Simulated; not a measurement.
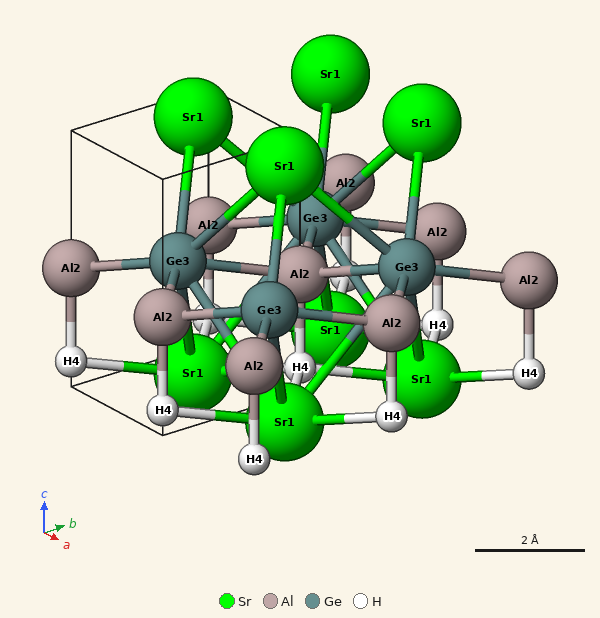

*The structure as given in the input (ball-and-stick view of the cell of the calculation, repeated 2 × 2 × 1, seen slightly off an axis; atoms are numbered from 1 in the order of the input).*

## Single-point calculation of SrAlGeH

The run: single-point calculation of SrAlGeH (P3m1, 4 atoms in the cell). Method and program: DFT, PBEsol, all-electron LAPW, scalar-relativistic; levels and slopes about the band extrema at the converged density, no spin polarisation.

The structure derives from a Materials Project entry. Figures and captions count atoms from 1; the log counts them from 0 in places.

Output:
```
LAPW: plane waves up to 8.688 Å⁻¹, error target 1.0e-3 eV per atom; small_component_spin mean_spin; H in spheres of 0.661 Å, 1 of its electrons in bands, Dirac shells []; Al in spheres of 1.094 Å, 11 of its electrons in bands, Dirac shells []; Ge in spheres of 1.272 Å, 22 of its electrons in bands, Dirac shells []; Sr in spheres of 1.272 Å, 28 of its electrons in bands, Dirac shells [] (how accurate: hamiltonian.pseudopotentials.lapw.basis_error, Limitations)
Engine: dft, x86_64-unknown-linux-gnu
Pseudopotentials: kind: all_electron
Pseudopotential: Sr, LAPW, valence charge 28, lapw/all_electron/scalar/gaussian/Sr, Koelling and Harmon's equation, gaussian nucleus
Pseudopotential: Al, LAPW, valence charge 11, lapw/all_electron/scalar/gaussian/Al, Koelling and Harmon's equation, gaussian nucleus
Pseudopotential: Ge, LAPW, valence charge 22, lapw/all_electron/scalar/gaussian/Ge, Koelling and Harmon's equation, gaussian nucleus
Pseudopotential: H, LAPW, valence charge 1, lapw/all_electron/scalar/gaussian/H, Koelling and Harmon's equation, gaussian nucleus
Functional definition: PBEsol
  exchange = pbesol_x
  correlation = pbesol_c
Crystal: 4 atoms, lattice volume = 74.949 Å³
Basis set: ecut = 287.59194096747564 eV, 823 PW (Γ), exchange–correlation at level 2
Bands: 38, of which v1, the nominal top of the filled ones, is band 31 counted from 1 (30 counted from 0)
Symmetry: 6 space group operations
Space group: P3m1 (ITA 156), of the structure as read, at distance tolerance 4.2e-5 Å
k-points: 24 of 144 (time reversal used)
Non-local potential: Sr, projectors of the file, none
Non-local potential: Al, projectors of the file, none
Non-local potential: Ge, projectors of the file, none
Non-local potential: H, projectors of the file, none
Initial density: read from a saved state, or passed on in memory by an earlier SCF of this step, an earlier step, the calling program or the single point that the run made first
Stability of the state it starts from, as read at its close in the unpolarized treatment: not read negative (Ritz values of 1 − χ₀K, real part plus size of imaginary part, from 0.97 to 0.98, by its mixing steps under the symmetry group of the SCF that read it)
Initial wavefunctions: plane waves of lowest kinetic energy (no species holds an atomic orbital)
Functional: x = pbesol(κ = 0.804, μ = 0.12345679012345678), c = pbesol(β = 0.046)
NSCF: frozen V_eff on 24 k-points
the basis was enlarged: its passes take 114.4 KiB over the memory plan, 1 of 1 planned eigensolver slots
SCF 1: post-processed at a frozen density
NSCF: frozen V_eff on 127 k-points
post-processed at a frozen density (a non-self-consistent diagonalisation pass)
Frozen density: held to its close (this run's Kohn–Sham map moves it by 0.981 times the closing residual that it is held to, a close tighter than 2.5e-8 e/Å³ being held as that figure; up to 4 times is held)
Free energy (F): -150154.324244 eV
Harris-Foulkes:  -150154.324244 eV  (|F-HF|=2.91e-11)
Internal energy: -150154.324244 eV  (E = F + TS)
E sigma→0 (E₀):  -150154.324244 eV
Fermi energy:    9.424450 eV
--- Per-component energies (eV) ---
  E_band       = -4813.579996
  E_kinetic    = 153913.898583
  E_xc         = -5443.112701
  E_electrostatic = -298625.110126  (all electrons and nuclei)
  E_smearing   = -0.000000  (= −TS)
  E_closure    = 0.000000  (closes the sum)
  E_atoms      = -150137.950966  (free atoms, spherical and without spin; not in F)
  Σ components = -150154.324244   (vs F -150154.324244, Δ=0.00e0)
--- Band table (eV; the first three rows and the last of 24) ---
  k-point 0: bands = ["-317.7464", "-240.3531", "-240.3440", "-240.3440", "-152.9111", "-112.5498", "-112.5465", "-112.5465", "-112.5401", "-112.5401", "-100.2246", "-100.2246", "-100.2030", "-93.4058", "-55.0958", "-55.0767", "-55.0767", "-25.5552", "-14.2160", "-14.2160", "-14.1718", "-14.1718", "-14.1693", "-7.7139", "-7.5334", "-7.5334", "-0.6365", "4.8121", "7.9578", "8.6636", "8.6636", "10.6788", "12.4999", "12.4999", "13.8532", "13.8532", "14.0596", "14.1534"]
  k-point 1: bands = ["-317.7464", "-240.3531", "-240.3440", "-240.3440", "-152.9111", "-112.5498", "-112.5465", "-112.5465", "-112.5401", "-112.5401", "-100.2246", "-100.2246", "-100.2030", "-93.4058", "-55.0958", "-55.0767", "-55.0767", "-25.5545", "-14.2160", "-14.2160", "-14.1719", "-14.1719", "-14.1690", "-7.7572", "-7.5312", "-7.5312", "-0.3411", "4.0118", "8.6596", "8.8619", "8.8619", "10.9951", "11.6369", "11.6369", "12.9395", "12.9395", "13.2655", "15.4948"]
  k-point 2: bands = ["-317.7464", "-240.3531", "-240.3440", "-240.3440", "-152.9111", "-112.5498", "-112.5465", "-112.5465", "-112.5401", "-112.5401", "-100.2246", "-100.2246", "-100.2030", "-93.4058", "-55.0958", "-55.0767", "-55.0767", "-25.5539", "-14.2159", "-14.2159", "-14.1721", "-14.1721", "-14.1687", "-7.7994", "-7.5290", "-7.5290", "0.0260", "3.2838", "9.1136", "9.1136", "9.4244", "10.9281", "11.2001", "11.2001", "12.1202", "12.1202", "13.0670", "15.9533"]
  k-point 23: bands = ["-317.7464", "-240.3531", "-240.3440", "-240.3440", "-152.9111", "-112.5498", "-112.5465", "-112.5465", "-112.5401", "-112.5401", "-100.2246", "-100.2246", "-100.2030", "-93.4058", "-55.0958", "-55.0768", "-55.0768", "-25.5388", "-14.2146", "-14.2136", "-14.1735", "-14.1725", "-14.1656", "-7.7158", "-7.7120", "-7.6776", "1.3901", "3.3051", "5.4294", "6.3843", "8.0901", "11.6245", "13.3766", "14.5376", "14.5889", "14.8116", "15.0977", "15.1663"]
```

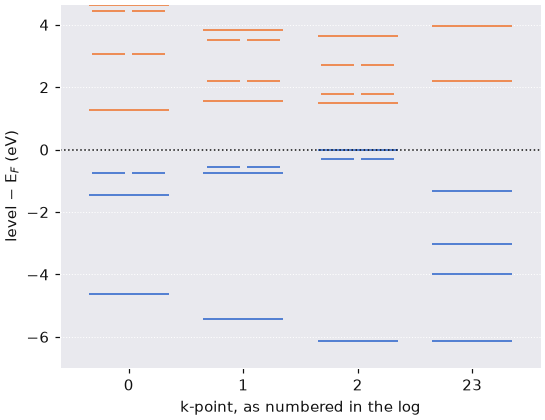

*Kohn–Sham levels near the Fermi level (dotted) at the few k-points that the log prints; levels within 0.02 eV of each other stand side by side.*

Among these points the highest filled and lowest empty levels are 1.25 eV apart; the gap on the full mesh, 0.60 eV, has an edge at a point that isn't printed.

This output came from the following input.

Input file:
```yaml
crystal:
  lattice:
    - [4.23073113873, 0.0, 0.0]
    - [-2.11536556936, 3.66392064273, 0.0]
    - [0.0, 0.0, 4.8350886114]
  atoms:
    - { symbol: Sr, position: [0.333333333333, 0.666666666667, 0.005342073538] }
    - { symbol: Al, position: [0.0, 0.0, 0.462279345295] }
    - { symbol: Ge, position: [0.666666666667, 0.333333333333, 0.562317497911] }
    - { symbol: H, position: [0.0, 0.0, 0.099259083256] }
kpoints:
  mp_grid: { grid: [6, 6, 4] }
scf:
  occupations: { method: fixed }
hamiltonian:
  xc: pbesol
  pseudopotentials: { kind: all_electron, lapw: { basis_error: 0.001 } }
output:
  eigenstates:
    kpoints:
      - [0.0, -0.549995618, 0.182125892]
      - [0.003366708, -0.551678972, 0.182125892]
      - [0.006733417, -0.553362327, 0.182125892]
      - [0.013466835, -0.556729035, 0.182125892]
      - [-0.003366709, -0.548312263, 0.182125892]
      - [-0.006733418, -0.546628909, 0.182125892]
      - [-0.013466836, -0.5432622, 0.182125892]
      - [0.0, -0.547079962, 0.182125892]
      - [0.0, -0.544164307, 0.182125892]
      - [0.0, -0.538332996, 0.182125892]
      - [0.0, -0.552911273, 0.182125892]
      - [0.0, -0.555826928, 0.182125892]
      - [0.0, -0.561658239, 0.182125892]
      - [0.0, -0.549995618, 0.185973534]
      - [0.0, -0.549995618, 0.189821175]
      - [0.0, -0.549995618, 0.197516457]
      - [0.0, -0.549995618, 0.178278251]
      - [0.0, -0.549995618, 0.17443061]
      - [0.0, -0.549995618, 0.166735327]
      - [0.002380622, -0.549124249, 0.182125892]
      - [0.004761245, -0.548252881, 0.182125892]
      - [0.00952249, -0.546510144, 0.182125892]
      - [-0.002380623, -0.550866986, 0.182125892]
      - [-0.004761246, -0.551738354, 0.182125892]
      - [-0.009522491, -0.553481091, 0.182125892]
      - [0.002380622, -0.551185929, 0.184846585]
      - [0.004761245, -0.55237624, 0.187567279]
      - [0.00952249, -0.554756863, 0.193008665]
      - [-0.002380623, -0.548805306, 0.179405199]
      - [-0.004761246, -0.547614995, 0.176684506]
      - [-0.009522491, -0.545234372, 0.171243119]
      - [0.0, -0.547933938, 0.184846585]
      - [0.0, -0.545872258, 0.187567279]
      - [0.0, -0.541748899, 0.193008665]
      - [0.0, -0.552057297, 0.179405199]
      - [0.0, -0.554118977, 0.176684506]
      - [0.0, -0.558242337, 0.171243119]
      - [0.00194377, -0.549284148, 0.184347329]
      - [0.00388754, -0.548572679, 0.186568766]
      - [0.007775081, -0.54714974, 0.191011639]
      - [-0.001943771, -0.550707087, 0.179904456]
      - [-0.003887541, -0.551418556, 0.177683019]
      - [-0.007775082, -0.552841495, 0.173240145]
      - [0.333333333, 0.333333333, 0.0]
      - [0.336700042, 0.331649979, 0.0]
      - [0.340066751, 0.329966624, 0.0]
      - [0.346800169, 0.326599916, 0.0]
      - [0.329966624, 0.335016688, 0.0]
      - [0.326599916, 0.336700042, 0.0]
      - [0.319866498, 0.340066751, 0.0]
      - [0.333333333, 0.336248989, 0.0]
      - [0.333333333, 0.339164644, 0.0]
      - [0.333333333, 0.344995955, 0.0]
      - [0.333333333, 0.330417678, 0.0]
      - [0.333333333, 0.327502023, 0.0]
      - [0.333333333, 0.321670712, 0.0]
      - [0.333333333, 0.333333333, 0.003847641]
      - [0.333333333, 0.333333333, 0.007695283]
      - [0.333333333, 0.333333333, 0.015390565]
      - [0.333333333, 0.333333333, -0.003847641]
      - [0.333333333, 0.333333333, -0.007695283]
      - [0.333333333, 0.333333333, -0.015390565]
      - [0.335713956, 0.334204702, 0.0]
      - [0.338094579, 0.33507607, 0.0]
      - [0.342855824, 0.336818807, 0.0]
      - [0.330952711, 0.332461965, 0.0]
      - [0.328572088, 0.331590597, 0.0]
      - [0.323810843, 0.32984786, 0.0]
      - [0.335713956, 0.332143022, 0.002720693]
      - [0.338094579, 0.330952711, 0.005441386]
      - [0.342855824, 0.328572088, 0.010882773]
      - [0.330952711, 0.334523645, -0.002720693]
      - [0.328572088, 0.335713956, -0.005441386]
      - [0.323810843, 0.338094579, -0.010882773]
      - [0.333333333, 0.335395013, 0.002720693]
      - [0.333333333, 0.337456693, 0.005441386]
      - [0.333333333, 0.341580052, 0.010882773]
      - [0.335277104, 0.334044803, 0.002221437]
      - [0.337220874, 0.334756272, 0.004442873]
      - [0.341108414, 0.336179211, 0.008885747]
      - [0.331389563, 0.332621864, -0.002221437]
      - [0.329445793, 0.331910395, -0.004442873]
      - [0.325558252, 0.330487456, -0.008885747]
      - [0.0, 0.0, 0.0]
      - [0.003366709, -0.001683354, 0.0]
      - [0.006733418, -0.003366709, 0.0]
      - [0.013466835, -0.006733418, 0.0]
      - [0.0, 0.002915655, 0.0]
      - [0.0, 0.005831311, 0.0]
      - [0.0, 0.011662622, 0.0]
      - [0.0, 0.0, 0.003847641]
      - [0.0, 0.0, 0.007695283]
      - [0.0, 0.0, 0.015390565]
      - [0.002380623, 0.000871368, 0.0]
      - [0.004761245, 0.001742737, 0.0]
      - [0.009522491, 0.003485473, 0.0]
      - [0.002380623, -0.001190311, 0.002720693]
      - [0.004761245, -0.002380623, 0.005441386]
      - [0.009522491, -0.004761245, 0.010882773]
      - [0.0, 0.00206168, 0.002720693]
      - [0.0, 0.004123359, 0.005441386]
      - [0.0, 0.008246719, 0.010882773]
      - [0.00194377, 0.000711469, 0.002221437]
      - [0.003887541, 0.001422939, 0.004442873]
      - [0.007775081, 0.002845877, 0.008885747]
      - [0.0, 0.0, -0.5]
      - [0.003366709, -0.001683354, -0.5]
      - [0.006733418, -0.003366709, -0.5]
      - [0.013466835, -0.006733418, -0.5]
      - [0.0, 0.002915655, -0.5]
      - [0.0, 0.005831311, -0.5]
      - [0.0, 0.011662622, -0.5]
      - [0.0, 0.0, -0.496152359]
      - [0.0, 0.0, -0.492304717]
      - [0.0, 0.0, -0.484609435]
      - [0.002380623, 0.000871368, -0.5]
      - [0.004761245, 0.001742737, -0.5]
      - [0.009522491, 0.003485473, -0.5]
      - [0.002380623, -0.001190311, -0.497279307]
      - [0.004761245, -0.002380623, -0.494558614]
      - [0.009522491, -0.004761245, -0.489117227]
      - [0.0, 0.00206168, -0.497279307]
      - [0.0, 0.004123359, -0.494558614]
      - [0.0, 0.008246719, -0.489117227]
      - [0.00194377, 0.000711469, -0.497778563]
      - [0.003887541, 0.001422939, -0.495557127]
      - [0.007775081, 0.002845877, -0.491114253]
    de_dk: true
    e_range: [-3, 3.563296038756]
checkpoint:
  read: ck
  post_process_only: true
```

Launched with:
```bash
dft run input.yaml --threads 1 --pin off --max-ram 3072MiB --backend cpu --events-out ev --progress --plain --runs-dir out
```

Key numbers:

| quantity | value |
| --- | --- |
| outcome | converged |
| space group (tolerance 0.01 Å) | P3m1 (156) |
| electrons in bands (core shells apart) | 62 |
| free energy | −150154.3242 eV |
| Fermi energy | 9.424 eV |
| gap on the k-point mesh | 0.60 eV |
| hardware | 1 thread of Intel Xeon (Granite Rapids), 64 GiB of memory available, shared host |
| wall time | 30 s |
| peak memory | 0.46 GiB |
